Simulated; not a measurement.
# SiGeH₃+ (singlet): trial inputs and their diagnosis

2 inputs are run for SiGeH₃+ (singlet) as typed; the log has to tell whether the result can be used and what must change.

Program: an electronic-structure code, Gaussian basis. Level of theory: the settings change from run to run. These are calculated values, not measurements.

20 further runs of the same task are left out: 9 that didn't finish, 11 set aside as unsound or not needed.

## 1. The geometry

The geometry is a PBE0/def2-TZVP stationary point (not a proven minimum) of the parent state, kept for this charge and spin. No spin-orbit coupling is included. The filled d shell of Ge may be among the frozen orbitals whatever the setting's name suggests; the logs give the count.

5 atoms, charge 1, spin multiplicity 1.

Atoms are counted from 1 here; the program's logs count them from 0.

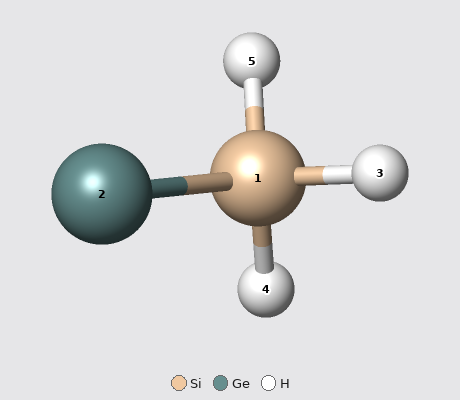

The structure; silicon light orange, germanium teal, hydrogen white; atoms are numbered from 1 in the order of the file.

## 2. Input 1

Input file in.yaml:

```yaml
crystal:
  periodic: [false, false, false]
  atoms:
    - {symbol: Si, position_ang: [-0.005941, 0.000000, 1.692878]}
    - {symbol: Ge, position_ang: [-0.001466, 0.000000, -0.747359]}
    - {symbol: H, position_ang: [1.461722, -0.000031, 1.996378]}
    - {symbol: H, position_ang: [-0.595235, 1.204279, 2.346671]}
    - {symbol: H, position_ang: [-0.595286, -1.204254, 2.346671]}
basis:
  gaussian: {orbitals: cc-pVDZ}
total_charge: 1
magnetization: {spin_polarized: false}
correlation: {method: ccsd_t, frozen_orbitals: {Si: 20}}
accuracy: high
scf: {lower_state_search: off}
```

Started as:

```bash
$ dft run in.yaml --threads 1 --pin off --events-out ev --progress --plain --max-ram 2393MiB
```

Standard output:

```text
Functional definition: HF
  name "HF"
  cite "Fock, Z. Phys. 61, 126 (1930) doi:10.1007/BF01340294"
  parent pbe
  exchange = exact_x
  correlation = 0
these checks for a lower state are left out or cut short: stability, starts, cluster_reference, orbital_swaps, neighbouring_geometries, increment
Error: "frozen_orbitals" has no count for Ge
```

It took 0.03 s on 1 thread of Arm Neoverse V2, shared host.

Diagnosis: The run was refused. The frozen-orbital counts are incomplete or too large. Fix: leave frozen_orbitals out, or give each element a count that its core has.

## 3. Input 2

Input file in.yaml:

```yaml
crystal:
  periodic: [false, false, false]
  atoms:
    - {symbol: Si, position_ang: [-0.005941, 0.000000, 1.692878]}
    - {symbol: Ge, position_ang: [-0.001466, 0.000000, -0.747359]}
    - {symbol: H, position_ang: [1.461722, -0.000031, 1.996378]}
    - {symbol: H, position_ang: [-0.595235, 1.204279, 2.346671]}
    - {symbol: H, position_ang: [-0.595286, -1.204254, 2.346671]}
basis:
  gaussian: {orbitals: STO-3G}
total_charge: 1
magnetization: {spin_polarized: false, initial_magnetization: 4}
hamiltonian: {pseudopotentials: {relativity: scalar}}
correlation: {method: fci, electrons: outside_noble_gas}
scf: {lower_state_search: off}
```

The command is unchanged.

Standard output (excerpt; [...] marks lines left out):

```text
Functional definition: HF
  name "HF"
  cite "Fock, Z. Phys. 61, 126 (1930) doi:10.1007/BF01340294"
  parent pbe
[...]
420 factors; integrals over basis functions are off by at most 3.6e-8 eV
[...]
mean field -64108.07330392 eV, -2355.9282399063 hartree, gradient 8.0e-6 eV, S^2 6.000000; 0 other end points of the search recorded, 0 dependent functions left out
19 core orbitals not correlated, not the lowest: weight in the atoms' cores, before any rotation towards them, 0.937 or more for the frozen orbitals, at most 0.057 for the correlated occupied ones
reference -64108.07330392 eV, -2355.9282399063 hartree; 7, 3 occupied and 4, 8 virtual orbitals, 420 factors
state -64109.86855789 eV, -2355.9942142728 hartree
Total energy: -64109.86855789 eV, -2355.9942142728 hartree
Relativity: scalar
Checks for a lower state left out: stability, starts, cluster_reference, orbital_swaps, neighbouring_geometries, increment
```

It took 0.45 s on 1 thread of Arm Neoverse V2, shared host.

Diagnosis: The run converged, which proves nothing about the input. Far too many unpaired electrons are asked for. Its energy belongs to the state of multiplicity 5, not to the singlet that was meant. To mend it, set initial_magnetization to that of the wanted state.

## 4. How the runs ended

| input | level | ended | cause | time |
| --- | --- | --- | --- | --- |
| 1 | CCSD(T) on RHF/cc-pVDZ | refused | the frozen-orbital counts are incomplete or too large | 0.03 s |
| 2 | FCI/STO-3G | converged | far too many unpaired electrons are asked for | 0.45 s |

1 refused, 1 converged. The input that converges on a wrong geometry or spin is the dangerous one: no error points at it, so geometry and ⟨S²⟩ have to be checked.
